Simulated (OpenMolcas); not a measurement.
Run report: Nb³⁺, multiconfigurational calculation

- system: Nb³⁺.
- method: state-averaged SS-CASPT2, IPEA shift 0.35, imaginary shift 0.4 hartree, active space 2 electrons in the shell 4d, basis ANO-R2, X2C scalar Hamiltonian, spin-orbit coupling by RASSI with atomic mean-field integrals (OpenMolcas)

**Input**
```
&GATEWAY
Coord
1

Nb 0.0 0.0 0.0
Basis=ANO-R2
Group=XYZ
NoMove
AngMom=0.0 0.0 0.0
AMFI
&SEWARD
&RASSCF
FileOrb=start.orb
Symmetry=1
Spin=3
nActEl=2 0 0
Inactive=9 9
Ras2=5 0
CIRoot=10 10 1
SDav=10
CIMx=300
Iter=120 100
PrWF=0.3
OrbListing=Nothing
MaxOrb=0
Atom
>>> COPY $Project.JobIph JOB001
&RASSCF
FileOrb=start.orb
Symmetry=1
Spin=1
nActEl=2 0 0
Inactive=9 9
Ras2=5 0
CIRoot=14 14 1
SDav=15
CIMx=300
Iter=120 100
PrWF=0.3
OrbListing=Nothing
MaxOrb=0
Atom
>>> COPY $Project.JobIph JOB002
&RASSI
NrOfJobIphs=2 10 14
1 2 3 4 5 6 7 8 9 10
1 2 3 4 5 6 7 8 9 10 11 12 13 14
IphNames
JOB001
JOB002
EJob
SpinOrbit
DIPRint=1.0
SOCoupling=1000.0
Subsets=2
MEES
Property=10
'ANGMOM' 1 'ANGMOM' 2 'ANGMOM' 3 'MLTPL  1' 1 'MLTPL  1' 2 'MLTPL  1' 3
'AMFI' 1 'AMFI' 2 'AMFI' 3 'MLTPL  2' 6
SOProperty=3
'ANGMOM' 1 'ANGMOM' 2 'ANGMOM' 3
>>> COPY JOB001 $Project.JobIph
&CASPT2
Multistate=10 1 2 3 4 5 6 7 8 9 10
Frozen=9 9
IPEA=0.35
Imaginary=0.4
MaxIter=60
WThr=0.0 0.3 0.05
PrWF=0.5
NoMix
>>> COPY JOB002 $Project.JobIph
&CASPT2
Multistate=14 1 2 3 4 5 6 7 8 9 10 11 12 13 14
Frozen=9 9
IPEA=0.35
Imaginary=0.4
MaxIter=60
WThr=0.0 0.3 0.05
PrWF=0.5
NoMix
```

The file start.orb holds starting orbitals from an earlier step. A driver script formed the levels outside the program, from RASSI's spin-orbit matrix and the CASPT2 energies (for multi-state variants, the effective Hamiltonian), averaged over the components of each term or state. The log and the time are those of the CASPT2 step.

Hardware: 1 thread of Arm Neoverse V2, 24 GiB of memory available, shared host.

Run as:
```bash
OMP_NUM_THREADS=1 MOLCAS_MEM=2252 MOLCAS_PROJECT=a pymolcas a.inp > a.log  # once for each step of the input, in one work folder
```

**Output (extracts)**
```
--- CASPT2 ---
Orbital specifications:
      -----------------------

      Symmetry species                           1   2
                                                ag  au
      Frozen orbitals                            9   9
      Inactive orbitals                          0   0
      Active orbitals                            5   0
      Secondary orbitals                        22  20
      Deleted orbitals                           0   0
      Number of basis functions                 36  29
Type of calculation                        MS-CASPT2
      Fock operator                              state-specific
      IPEA shift                                 0.35
      Real shift                                 0.00
      Imaginary shift                            0.40
      The input orbitals will be transformed to quasi-canonical
Reference energy:       -3815.6738001253
      E2 (Non-variational):      -0.0049556878
      Shift correction:          -0.0001063839
      E2 (Variational):          -0.0050620717
      Total energy:           -3815.6788621970
      Residual norm:              0.0000002516
      Reference weight:           0.99834
      Contributions to the CASPT2 correlation energy
      Active & Virtual Only:         -0.0049556878
      One Inactive Excited:           0.0000000000
      Two Inactive Excited:           0.0000000000
Reference energy:       -3815.6738001253
      E2 (Non-variational):      -0.0050920899
      Shift correction:          -0.0001188330
      E2 (Variational):          -0.0052109228
      Total energy:           -3815.6790110482
      Residual norm:              0.0000003259
      Reference weight:           0.99823
      Contributions to the CASPT2 correlation energy
      Active & Virtual Only:         -0.0050920899
      One Inactive Excited:           0.0000000000
      Two Inactive Excited:           0.0000000000
::    CASPT2 Root  1     Total energy:  -3815.67886220
::    CASPT2 Root  2     Total energy:  -3815.67901105
::    CASPT2 Root  3     Total energy:  -3815.67878867
::    CASPT2 Root  4     Total energy:  -3815.67885198
::    CASPT2 Root  5     Total energy:  -3815.67895891
::    CASPT2 Root  6     Total energy:  -3815.67882695
::    CASPT2 Root  7     Total energy:  -3815.67916267
::    CASPT2 Root  8     Total energy:  -3815.63299867
::    CASPT2 Root  9     Total energy:  -3815.63299868
::    CASPT2 Root 10     Total energy:  -3815.63299867
::    MS-CASPT2 Root  1     Total energy:  -3815.67916279
::    MS-CASPT2 Root  2     Total energy:  -3815.67901142
::    MS-CASPT2 Root  3     Total energy:  -3815.67895898
::    MS-CASPT2 Root  4     Total energy:  -3815.67886244
::    MS-CASPT2 Root  5     Total energy:  -3815.67885201
::    MS-CASPT2 Root  6     Total energy:  -3815.67882663
::    MS-CASPT2 Root  7     Total energy:  -3815.67878817
::    MS-CASPT2 Root  8     Total energy:  -3815.63299867
::    MS-CASPT2 Root  9     Total energy:  -3815.63299867
::    MS-CASPT2 Root 10     Total energy:  -3815.63299866
--- CASPT2 ---
Orbital specifications:
      -----------------------

      Symmetry species                           1   2
                                                ag  au
      Frozen orbitals                            9   9
      Inactive orbitals                          0   0
      Active orbitals                            5   0
      Secondary orbitals                        22  20
      Deleted orbitals                           0   0
      Number of basis functions                 36  29
Type of calculation                        MS-CASPT2
      Fock operator                              state-specific
      IPEA shift                                 0.35
      Real shift                                 0.00
      Imaginary shift                            0.40
      The input orbitals will be transformed to quasi-canonical
Reference energy:       -3815.6286899047
      E2 (Non-variational):      -0.0147113884
      Shift correction:          -0.0009608132
      E2 (Variational):          -0.0156722016
      Total energy:           -3815.6443621063
      Residual norm:              0.0000003214
      Reference weight:           0.99395
      Contributions to the CASPT2 correlation energy
      Active & Virtual Only:         -0.0147113884
      One Inactive Excited:           0.0000000000
      Two Inactive Excited:           0.0000000000
Reference energy:       -3815.6286899047
      E2 (Non-variational):      -0.0147113168
      Shift correction:          -0.0009607105
      E2 (Variational):          -0.0156720273
      Total energy:           -3815.6443619320
      Residual norm:              0.0000002709
      Reference weight:           0.99395
      Contributions to the CASPT2 correlation energy
      Active & Virtual Only:         -0.0147113168
      One Inactive Excited:           0.0000000000
      Two Inactive Excited:           0.0000000000
::    CASPT2 Root  1     Total energy:  -3815.64436211
::    CASPT2 Root  2     Total energy:  -3815.64436193
::    CASPT2 Root  3     Total energy:  -3815.64436200
::    CASPT2 Root  4     Total energy:  -3815.64436192
::    CASPT2 Root  5     Total energy:  -3815.64436204
::    CASPT2 Root  6     Total energy:  -3815.61581603
::    CASPT2 Root  7     Total energy:  -3815.61569223
::    CASPT2 Root  8     Total energy:  -3815.61509238
::    CASPT2 Root  9     Total energy:  -3815.61583417
::    CASPT2 Root 10     Total energy:  -3815.61563511
::    CASPT2 Root 11     Total energy:  -3815.61561344
::    CASPT2 Root 12     Total energy:  -3815.61520584
::    CASPT2 Root 13     Total energy:  -3815.61527598
::    CASPT2 Root 14     Total energy:  -3815.61586395
::    MS-CASPT2 Root  1     Total energy:  -3815.64436211
::    MS-CASPT2 Root  2     Total energy:  -3815.64436206
::    MS-CASPT2 Root  3     Total energy:  -3815.64436200
::    MS-CASPT2 Root  4     Total energy:  -3815.64436193
::    MS-CASPT2 Root  5     Total energy:  -3815.64436192
::    MS-CASPT2 Root  6     Total energy:  -3815.61587132
::    MS-CASPT2 Root  7     Total energy:  -3815.61583995
::    MS-CASPT2 Root  8     Total energy:  -3815.61581370
::    MS-CASPT2 Root  9     Total energy:  -3815.61568586
::    MS-CASPT2 Root 10     Total energy:  -3815.61563739
::    MS-CASPT2 Root 11     Total energy:  -3815.61560985
::    MS-CASPT2 Root 12     Total energy:  -3815.61527927
::    MS-CASPT2 Root 13     Total energy:  -3815.61520385
::    MS-CASPT2 Root 14     Total energy:  -3815.61508793
```

**Spin-orbit levels, grouped by J and assigned**

```
Configuration  Level  E (eV)  LS purity (%)  Landé g
          4d²    ³F₂       0             99    0.670
          4d²    ³F₃  0.1315            100    1.084
          4d²    ³F₄  0.2852            100    1.250
          4d²    ¹D₂   1.090             90    1.039
          4d²    ³P₀   1.342            100        –
          4d²    ³P₁   1.381            100    1.501
          4d²    ³P₂   1.494             92    1.458
          4d²    ¹G₄   1.899            100    1.001
```

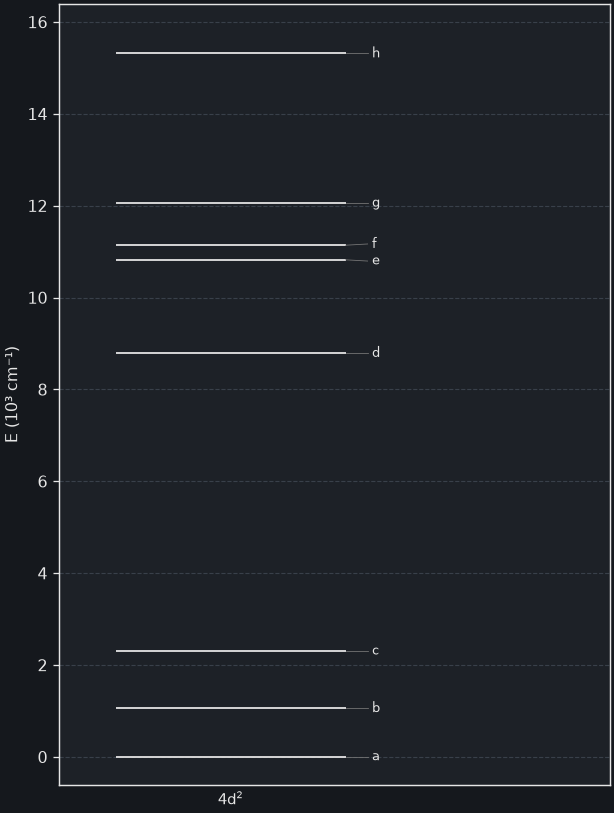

*The lowest computed levels of Nb³⁺, 8 of them lettered.*

a: 4d² ³F₂ at 0; b: 4d² ³F₃ at 1,060 cm⁻¹; c: 4d² ³F₄ at 2,300 cm⁻¹; d: 4d² ¹D₂ at 8,790 cm⁻¹; e: 4d² ³P₀ at 10,800 cm⁻¹; f: 4d² ³P₁ at 11,100 cm⁻¹; g: 4d² ³P₂ at 12,100 cm⁻¹; h: 4d² ¹G₄ at 15,300 cm⁻¹.

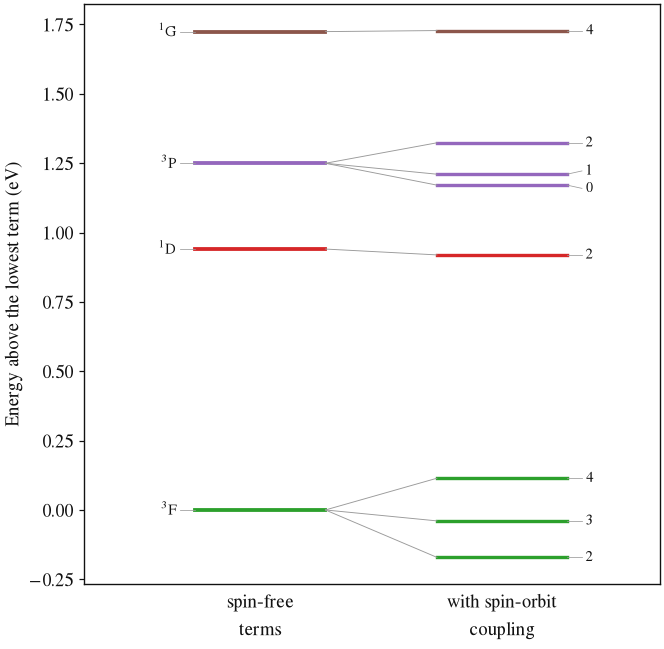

*Terms of Nb³⁺ without and with spin-orbit coupling; numbers at the right are J.*

³F (at 0) splits over 0.285 eV into J = 2, 3, 4 from the bottom up (normal); ¹D (at 0.940 eV) gives the one level J = 2; ³P (at 1.25 eV) splits over 0.153 eV into J = 0, 1, 2 from the bottom up (normal); ¹G (at 1.72 eV) gives the one level J = 4. The ground level lies 0.171 eV below the lowest term.

**Key numbers**

- outcome: converged
- lowest level: 4d² ³F₂
- first excited level: 4d² ³F₃, 1,060 cm⁻¹
- energy of the lowest spin-free term: −3815.67892 hartree
- energy of the lowest spin-orbit level: −3815.68520 hartree
- CASPT2 correlation energy: −0.0051 hartree
- largest spread among components of a term: 169.3 cm⁻¹
- lowest reference weight: 0.994
- wall time: 1.7 s

**Notes**

The components of ¹G, which symmetry makes degenerate, are split by 169 cm⁻¹ in CASPT2, and those of 1 more by over 50 cm⁻¹. This is an artefact; the levels of such states rest on averages and are uncertain by about as much. The run is of multi-state type; this report uses its single-state energies. Limits: only configurations of the active space are included; spin-free states above about 38,000 cm⁻¹ are left out of the spin-orbit step.
